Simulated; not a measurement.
# Simulated XPS, UPS and emission spectra of RbBr

Aim: the valence spectrum of RbBr from He I to hard X-rays, and which orbitals make each feature.

Calculated with an electronic-structure code; DFT, PBE, plane-wave PAW, default files, scalar-relativistic, in the first sound run; inputs show where later runs differ.

The database entry behind the starting cell differs from later determinations by our own check (about 0.5 % short), so it need not match the best structure at ambient conditions.

**1. The starting structure**

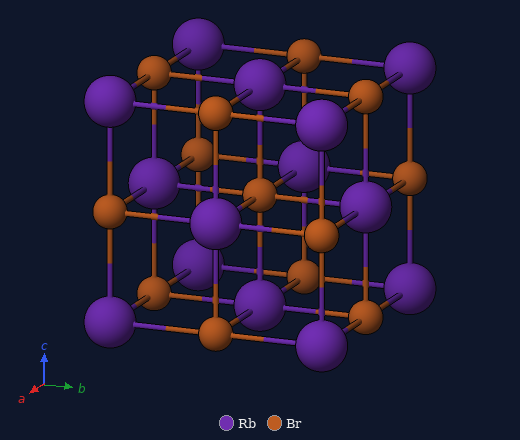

The cell as given, slightly off an axis (rubidium purple, bromine orange). This picture shows the conventional cell, with its axes. Some periodic images of atoms are drawn too.

**2. The base run**

First the ground state, then the DOS by atom and shell, which the cross sections turn into spectra. The DOS is taken on a denser mesh than the density.

Contents of input.yaml:

```yaml
crystal:
  lattice:
    - [0.0, 3.427, 3.427]
    - [3.427, 0.0, 3.427]
    - [3.427, 3.427, 0.0]
  atoms:
    - { symbol: Rb, position: [0.0, 0.0, 0.0] }
    - { symbol: Br, position: [0.5, 0.5, 0.5] }
kpoints:
  mp_grid: { grid: [8, 8, 8] }
  band_path:
    path:
      - [[0.0, 0.0, 0.0], [0.5, 0.0, 0.5], [0.625, 0.25, 0.625]]
      - [[0.375, 0.375, 0.75], [0.0, 0.0, 0.0], [0.5, 0.5, 0.5], [0.5, 0.25, 0.75], [0.5, 0.0, 0.5]]
    npoints: 15
scf:
  occupations: { method: fermi_dirac, width: 0.02 }
  n_extra_bands: 8
hamiltonian:
  xc: pbe
  pseudopotentials: { kind: paw }
output:
  forces: true
  stress: true
  dos:
    projected: true
    de: 0.05
    e_range: [-36, 12]
    nscf_kmesh: { grid: [12, 12, 12] }
  fatbands: true
  write_density: true
  write_potential: true
  elf: true
  volumetric_format: npy
```

Started as:

```console
$ dft run input.yaml --threads 2 --pin off --max-ram 4096MiB --backend cpu --events-out ev --progress --plain --runs-dir out
```

Numbers of over 12 decimals in the logs are rounded to 6 here.

The log of the run:

```text
scf.n_extra_bands = 8 over 8 filled bands (N_el = 16.0): the run solves 16 bands
Engine: dft, aarch64-unknown-linux-gnu
Pseudopotentials: kind: paw
Pseudopotential: Rb, paw, valence charge 9, recommended cutoff 420 eV (normal), Rb.paw
Pseudopotential: Br, paw, valence charge 7, recommended cutoff 420 eV (normal), Br.paw
Functional definition: PBE
  parameter kappa = 0.804
  parameter beta = 0.066725
  exchange = pbe_x(kappa = kappa, mu = beta*pi^2/3)
  correlation = pbe_c(beta = beta)
Crystal: 2 atoms, lattice volume = 80.496 Å³
Basis set: ecut = 420 eV, 1591 PW (Γ), exchange–correlation on 72×72×72 points (8 copies of the dense FFT grid, shifted against one another)
Bands: 16, of which v1, the nominal top of the filled ones, is band 8 counted from 1 (7 counted from 0)
Symmetry: 48 space group operations
Space group: Fm-3m (ITA 225), of the structure as read, at distance tolerance 4.3e-5 Å
k-points: 29 of 512
Non-local potential: Rb, projectors of the file, l = 0: 3, l = 1: 2, l = 2: 2
Non-local potential: Br, projectors of the file, l = 0: 2, l = 1: 2, l = 2: 2
PAW form: soft (Blöchl's): semilocal exchange-correlation on the pseudo side does not see the compensation charge
PAW one-centre angular grid: Rb, 110 points (default); XC on 64 Gauss nodes
PAW one-centre angular grid: Br, 110 points (default); XC on 64 Gauss nodes
Initial density: superposition of atomic densities (neutral atoms: chi_scale 0, normalization atom), corrected by the library's trained network
Initial wavefunctions: pseudopotential atomic-orbital guess
Functional: x = pbe(κ = 0.804, μ = 0.219515), c = pbe(β = 0.066725)
SCF iter   1: F=—  HF=-6054.053019 eV  |F-HF|=—  |Δ(HF+E_count)|=         —  Δρ=2.59e-4  dr2=9.24e-5  ethr=1.77e-3  ⟨swp⟩=8.9  Hψ=3161  notcnv=0
preconditioner: auto → none  [insulator: Δε(μ)=4.357 eV  Ē_g=14.812 eV  σ=0.020 eV  W_gap=1.00  n_scr=14 (ndim 8)  ℏωp=15.5 eV  f_vac=0.082  D(μ)=0.00/eV (n_scr^D=0)  ε∞_Penn≈2.1]
SCF iter   2: F=—  HF=-6054.053324 eV  |F-HF|=—  |Δ(HF+E_count)|=   3.05e-4  Δρ=7.97e-5  dr2=2.62e-6  ethr=5.77e-7  ⟨swp⟩=3.3  Hψ=1229  notcnv=0  defer=58
SCF iter   3: F=—  HF=-6054.053339 eV  |F-HF|=—  |Δ(HF+E_count)|=   1.53e-5  Δρ=3.73e-5  dr2=5.76e-7  ethr=1.64e-8  ⟨swp⟩=2.6  Hψ=624  notcnv=0  defer=58
iter 4 did not close the SCF: its close was put off for the readings that it lacked (scf_convergence_deferred on its scf_iter line)
SCF iter   4: F=-6054.053345 eV  HF=-6054.053345 eV  |F-HF|=5.47e-8  |Δ(HF+E_count)|=   5.91e-6  Δρ=3.75e-6  dr2=5.03e-9  ethr=3.60e-9  ⟨swp⟩=2.0  Hψ=603  notcnv=0  defer=58
iter 5 did not close the SCF: its close was put off for the readings that it lacked (scf_convergence_deferred on its scf_iter line)
SCF iter   5: F=-6054.053345 eV  HF=-6054.053345 eV  |F-HF|=1.00e-9  |Δ(HF+E_count)|=   6.03e-8  Δρ=5.78e-7  dr2=1.69e-10  ethr=3.14e-11  ⟨swp⟩=2.0  Hψ=611  notcnv=0  defer=58
SCF iter   6: F=-6054.053345 eV  HF=-6054.053345 eV  |F-HF|=2.18e-11  |Δ(HF+E_count)|=   1.12e-9  Δρ=1.35e-7  dr2=6.84e-12  ethr=1.05e-12  ⟨swp⟩=10.1  Hψ=2826  notcnv=0
SCF 1 converged in 6 iterations: F = -6054.053345 eV  dr2 = 6.84e-12
  greatest PAW one-centre occupation: 0.973 electrons in one spin orbital (limit 2), on the Rb atom at site 0 (counted from 0), in its partial waves of l = 0
NSCF: frozen V_eff on 92 k-points
NSCF: frozen V_eff on 72 k-points
SCF converged after 6 iterations
Free energy (F): -6054.053345 eV
Harris-Foulkes:  -6054.053345 eV  (|F-HF|=2.18e-11)
Internal energy: -6054.053345 eV  (E = F + TS)
E sigma→0 (E₀):  -6054.053345 eV
Fermi energy:    3.421356 eV
--- Per-component energies (eV) ---
  E_band       = -107.160187
  E_kinetic    = 327.414085
  E_local      = -799.827464  (includes V_loc(G=0)·N_el)
  E_nonlocal   = 243.417180
  E_hartree    = 206.208547
  E_xc         = -396.353331
  E_vxc        = -242.073553  (∫ρ·V_xc dr)
  E_paw        = -4864.572913  (= ΣΔE_a)
  E_vpaw       = -48.507516  (= ΣTr[D̂ρ^β])
  E_aug_tail   = -0.000001  (compensation charges beyond the density's cutoff)
  E_ewald      = -770.339449
  E_smearing   = -0.000000  (= −TS)
  E_closure    = 0.000000  (closes the sum)
  Σ components = -6054.053345   (vs F -6054.053345, Δ=0.00e0)
--- Forces (eV/Å), atoms counted from 1 ---
  atom   1  Rb    -0.00000000    -0.00000000    -0.00000000
  atom   2  Br     0.00000000    -0.00000000     0.00000000
  max |Σ_I F_I| component: 1.87e-29 eV/Å
--- Stress (GPa, compression-positive) ---
        1.001098      -0.000000      -0.000000
       -0.000000       1.001098       0.000000
        0.000000       0.000000       1.001098
  P = ⅓ Tr σ = 1.0011 GPa (10.011 kbar)
--- Band table (eV; the first three rows and the last of 29) ---
  k-point 0: bands = [... 4 lower, -7.2697, 1.2197, 1.2197, 1.2197, 5.5846, 8.5027, 8.5027, 8.5027, ... 4 higher]
  k-point 1: bands = [... 4 lower, -7.2626, 1.0349, 1.1639, 1.1639, 5.9624, 8.4063, 8.6885, 8.6885, ... 4 higher]
  k-point 2: bands = [... 4 lower, -7.2457, 0.6600, 1.0352, 1.0352, 6.8534, 8.3696, 9.2233, 9.2233, ... 4 higher]
  k-point 28: bands = [... 4 lower, -7.2511, 0.7280, 0.8731, 0.8731, 8.3028, 8.3028, 9.4864, 9.8402, ... 4 higher]
```

Wall time 5.5 s (2 threads of Arm Neoverse V1, shared host); peak memory 0.34 GiB; 9.8 s of CPU time.

The column dr2 measures how far the density is from self-consistency, as an energy; F and HF (Harris–Foulkes) agree once it is small.

This step gave:

```yaml
free_energy: -6054.0533 eV
fermi_energy: 3.421 eV
symmetry_operations: 48
pressure: 1.001 GPa
gap_on_the_k_mesh: 4.365 eV
zero_of_energy: valence-band maximum
share_of_occupied_states_in_no_projected_shell: 0.0033 of the occupied states in the window
gap_on_the_path: 4.365 eV
least_direct_gap_on_the_path: 4.365 eV
valence_top_on_path: 0 eV
```

The electronic bands at the labelled points (eV, zero at the valence-band maximum; v1 is the highest filled band, c1 the lowest empty one):

```
    point     v4     v3     v2     v1    c1
        Γ  -8.49   0.00   0.00   0.00  4.37
        X  -8.56  -0.47  -0.16  -0.16  5.61
        U  -8.52  -0.49  -0.41  -0.26  6.35
jump to K  -8.52  -0.49  -0.41  -0.26  6.35
        Γ  -8.49   0.00   0.00   0.00  4.37
        L  -8.44  -0.99  -0.35  -0.35  6.82
        W  -8.47  -0.49  -0.35  -0.35  7.08
        X  -8.56  -0.47  -0.16  -0.16  5.61
```

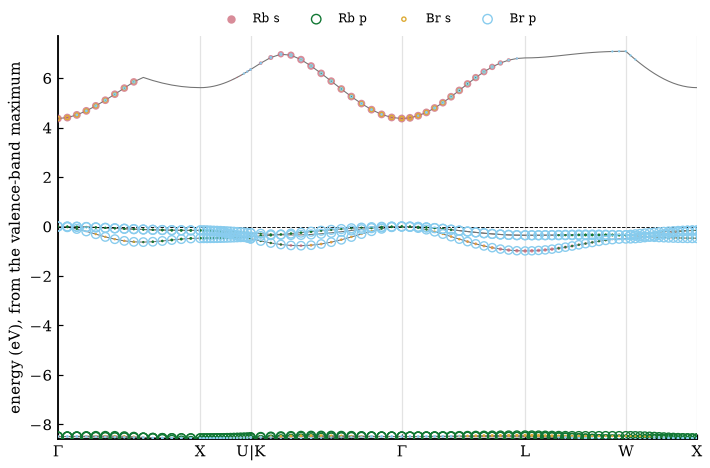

Electronic bands along the path; dots are coloured as in the legend, and their area grows with the weight.

The DOS has structure finer than the step of the table below, so its rows give means over 2 eV, whole bins alone (the curve runs from -25.9 to 10.6 eV). Peaks (eV: height): total -24.4: 20, -12.2: 19.7, -8.5: 29.0, -0.3: 15.4; Rb 4p -8.5: 28.5; Br 4p -0.7: 5.21, -0.3: 15.0; Br 4s -12.2: 18.2; Rb 5s -12.2: 1.22, -0.7: 0.476, 6.9: 0.735, 7.4: 1.03.

* holds the states left over by the projection beside any projected weight of its own. The DOS by E, zero at the valence-band maximum; means over each step; values in states/eV/cell:

```
E (eV)    total   Rb 4p    Br 4p    Br 4s    Rb 5s  Rb 5p*  Rb 4s
   -24    1.000       0  0.00296   1.4e-4  0.00685       0  0.990
   -22        0       0        0        0        0       0      0
   -20        0       0        0        0        0       0      0
   -18        0       0        0        0        0       0      0
   -16        0       0        0        0        0       0      0
   -14        0       0        0        0        0       0      0
   -12     1.00  0.0159   2.5e-4    0.922   0.0612       0      0
   -10        0       0        0        0        0       0      0
    -8     3.00    2.95   0.0278   0.0201  0.00524  4.5e-4      0
    -6        0       0        0        0        0       0      0
    -4        0       0        0        0        0       0      0
    -2  0.00642       0  0.00542        0   9.6e-4  3.6e-5      0
     0     2.99       0     2.85  0.00316   0.0805  0.0554      0
     2        0       0        0        0        0       0      0
     4   0.0240       0   9.0e-4  0.00430   0.0183  5.4e-4      0
     6     1.25       0   0.0363   0.0374    0.344   0.832      0
     8     2.16       0   0.0384  0.00957    0.365    1.74      0
```

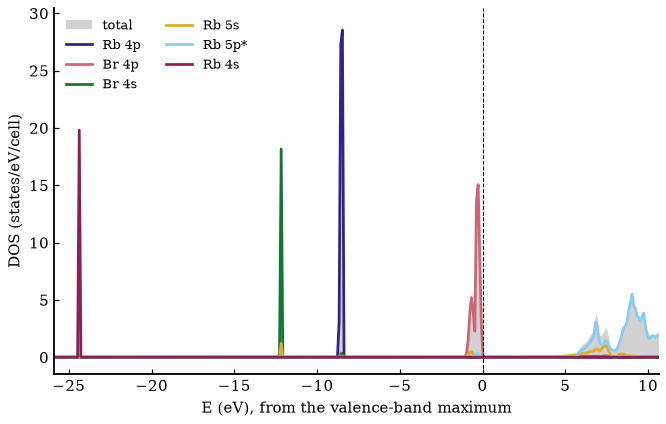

DOS, plotted against E.

Sums over each group's atoms; a table of it gives point samples, which can step over narrow peaks. DOS of the group against E, zero at the valence-band maximum; values in states/eV:

```
E (eV)  Rb1: Rb 4p  Br2: Br 4p  Br2: Br 4s  Rb1: Rb 5s  Rb1: Rb 4s
    -5           0           0           0           0           0
     0           0        1.22      1.1e-4      5.8e-4           0
     5           0     0.00729      0.0235       0.106           0
    10           0     0.00922      3.4e-4      0.0144           0
```

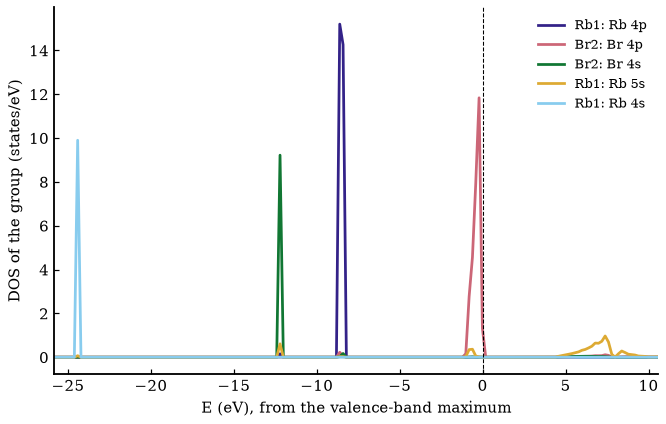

DOS of the group, plotted against E.

This run's widths, added to any smearing of the DOS itself: Gaussian 0.15 eV, Lorentzian 0.2 eV. The intensity by binding energy, zero at the valence-band maximum; values in % of the maximum within 13 eV:

```
binding energy (eV)  21.2 eV  150 eV  250 eV  1486.7 eV  9251.7 eV
                0.0     31.6    13.7    13.4       12.5       11.2
                2.5    0.488   0.258   0.252      0.238      0.228
                5.0   0.0996   0.169   0.165      0.162      0.174
                7.5        -    1.41    1.41       1.40       1.44
               10.0        -   0.780   0.752      0.749      0.894
               12.5        -    5.90    4.54       4.40       11.7
               15.0        -   0.114  0.0960     0.0940      0.190
               17.5        -  0.0550  0.0473     0.0463     0.0918
               20.0        -  0.0598  0.0498     0.0488      0.114
               22.5        -   0.220   0.176      0.172      0.472
               25.0        -    2.04    1.62       1.58       4.49
```

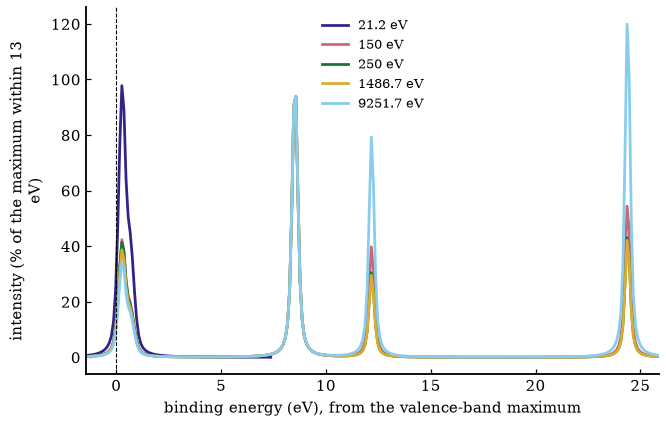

Intensity, plotted against binding energy.

Maxima picked by a test of local sharpness, so broad peaks and shoulders can be missing; peaks within 0.45 eV of a curve's cut are left out. Valence peaks, by row:

```
photon energy (eV)  binding energy (eV)  height (% of the maximum within 13 eV)  main shell  its share (%)
              21.2               0.2905                                     100       Br 4p          99.96
               150                24.39                                   57.02       Rb 4s           99.8
               150                12.19                                    40.8       Br 4s          97.75
               150                8.541                                     100       Rb 4p          98.54
               150               0.2905                                   43.31       Br 4p          99.69
               250                24.39                                   45.17       Rb 4s          99.77
               250                12.19                                   31.28       Br 4s          97.28
               250                8.541                                     100       Rb 4p          98.75
               250               0.2905                                   42.33       Br 4p          99.74
              1487                24.39                                   44.14       Rb 4s          99.78
              1487                12.19                                   30.31       Br 4s          97.24
              1487                8.541                                     100       Rb 4p          98.81
              1487               0.2905                                   39.59       Br 4p          99.73
              9252                24.39                                   125.7       Rb 4s          99.89
              9252                12.19                                   81.35       Br 4s          98.65
              9252                8.541                                     100       Rb 4p          97.84
              9252               0.2905                                   35.27       Br 4p          99.46
```

The intensity has structure finer than the step of the table below, so its rows give means over 1 eV, whole bins alone (the curve runs from -25.9 to 1.43 eV). Peaks (eV: height): Br K-beta valence -0.4: 100.0; Br L3-N1 -12.2: 99.9.

Shapes are the site's partial DOS without matrix elements, which overweights lines from ligand s bands. The intensity by emission energy less the core level's binding energy, zero at the valence-band maximum; means over each step; values in % of the unpolarised maximum:

```
emission energy less the core level's binding energy (eV)  Br K-beta valence  Br L3-N1
                                                      -25              0.367     0.211
                                                      -24              0.400     0.250
                                                      -23              0.384     0.287
                                                      -22              0.390     0.346
                                                      -21              0.416     0.428
                                                      -20              0.453     0.544
                                                      -19              0.501     0.715
                                                      -18              0.558     0.981
                                                      -17              0.628      1.43
                                                      -16              0.713      2.28
                                                      -15              0.818      4.20
                                                      -14              0.952      10.2
                                                      -13               1.13      41.7
                                                      -12               1.36      82.5
                                                      -11               1.70      23.8
                                                      -10               2.25      7.37
                                                       -9               3.09      4.67
                                                       -8               3.65      3.32
                                                       -7               4.14      1.57
                                                       -6               5.32     0.985
                                                       -5               7.56     0.704
                                                       -4               11.8     0.538
                                                       -3               20.8     0.435
                                                       -2               42.1     0.397
                                                       -1               82.1     0.523
                                                        0               90.4     0.421
```

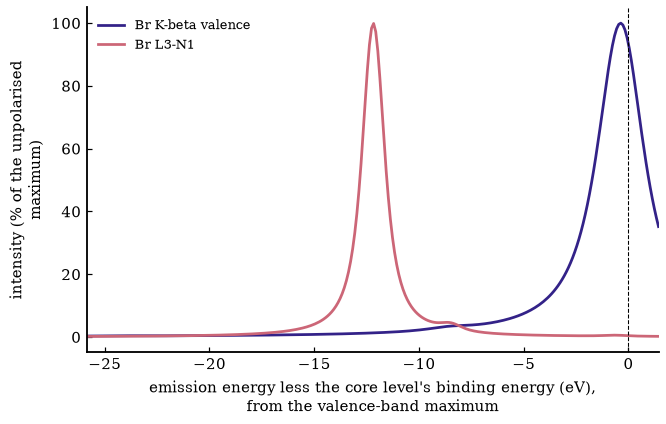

Intensity against emission energy less the core level's binding energy.

Sums over each group's atoms; left-over states aren't shared out by site. Site centres, by row:

```
group  element  shell  occupied states  centre of occupied part (eV)  centre up to the window's top (eV)
  Rb1       Rb     4s             1.98                        -24.39                              -24.39
  Rb1       Rb     5s           0.3094                        -6.552                               4.765
  Rb1       Rb     4p            5.924                        -8.544                              -8.544
  Br2       Br     4s            1.891                        -12.06                              -11.11
  Br2       Br     4p            5.782                        -0.487                             -0.2504
```

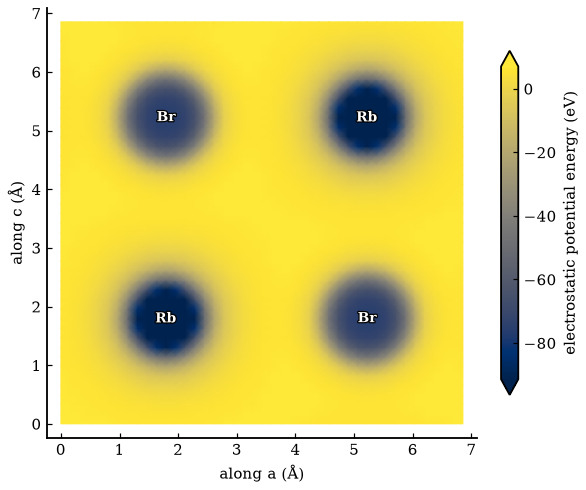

Electrostatic potential energy in the ac plane of the conventional cell at fractional y = 0.000, with atoms of Rb and Br within 0.2 Å of it. With pseudopotentials it is smooth inside the atoms' cores, unlike the true potential. The map starts off the cell's origin, so that atoms lie inside it.

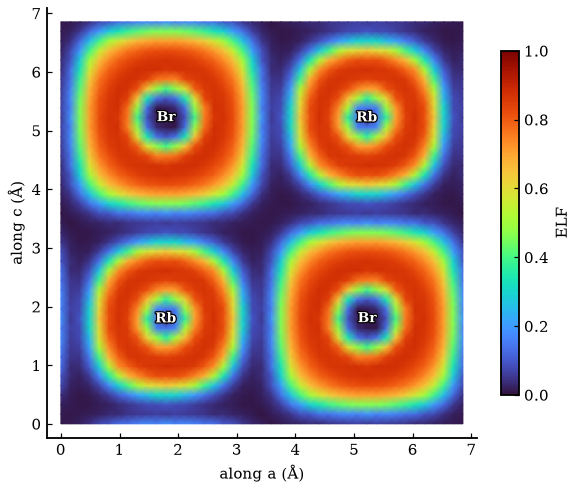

ELF in the ac plane of the conventional cell at fractional y = 0.000, with atoms of Rb and Br within 0.2 Å of it. It is the smooth field of the valence electrons, not physical close to the nuclei. The map starts off the cell's origin, so that atoms lie inside it.

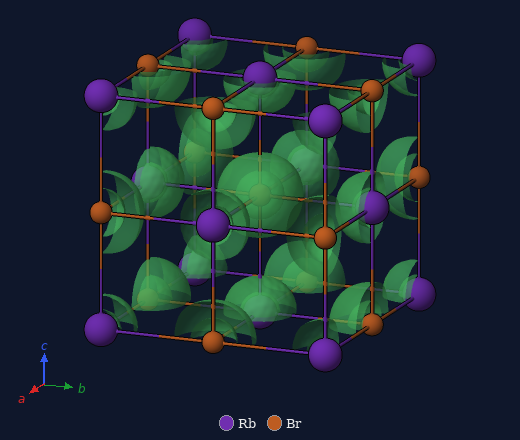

Surface of ELF = 0.8.

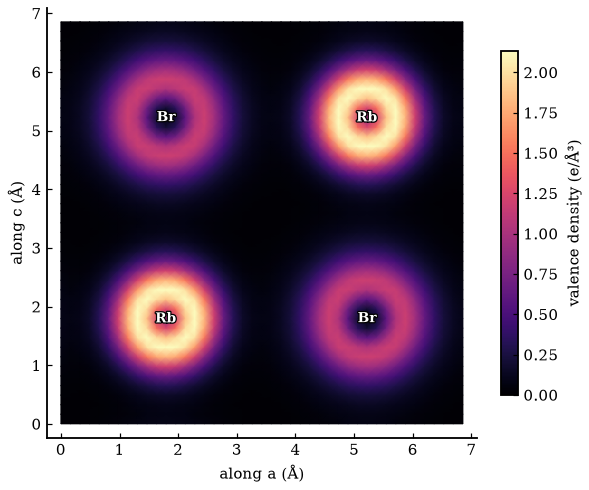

Valence density in the ac plane of the conventional cell at fractional y = 0.000, with atoms of Rb and Br within 0.2 Å of it. It is the smooth field of the valence electrons, not physical close to the nuclei. The map starts off the cell's origin, so that atoms lie inside it.

The spectra weight each projected shell by its atomic cross section (Dirac–Hartree–Slater) and angular factor, for unpolarised light with the analyser at 54.7° from the beam. Broadening, on top of any smearing of the DOS itself: a Gaussian of 0.15 eV and a Lorentzian of 0.2 eV plus 0 times the binding energy (full widths), Fermi edge at 20 K. Curves are cut 10 eV under the photon energy, above any shell that the free atom's threshold puts out of reach, or at the lower edge of the window: 7.4 eV at 21.2 eV, 25.9 eV at 150 eV, 25.9 eV at 250 eV, 25.9 eV at 1486.7 eV and 25.9 eV at 9251.7 eV. A star in tables and legends marks shells that hold the states left over by the projection (0.3 % of the filled ones), a stand-in for orbitals that the files don't project on. Dipole terms alone, which is rough above 3 keV; no background, satellites or final-state effects.

How the area divides among the shells (%):

```
shell  21.2 eV  150 eV  250 eV  1486.7 eV  9251.7 eV
Rb 4s      0.0    20.3    17.5       17.6       33.3
Rb 4p      0.0    38.9    42.5       43.6       28.7
Br 4s      0.0    15.0    12.5       12.4       22.4
Br 4p    100.0    25.6    27.3       26.2       15.4
```

At this level the gap is 4.36 eV on the path.

[end of part 1 of 4]

[Logs are printed without paths, hosts, clocks, repeated set-up lines and the standing remarks that a program may print on its own settings, such as how far it seeks lower states.]

[Hosts, paths, dates, database ids (printed as entryN), source tags and the programs' standing remarks are cut or masked in the printed files.]

[Maps of the electrostatic potential energy from the program leave out the sawtooth potential of an applied field or a dipole correction, so their vacuum need not be flat; work functions include it.]

[Peak lists hold at most the 14 tallest peaks of each spectrum; further lines can be left out.]
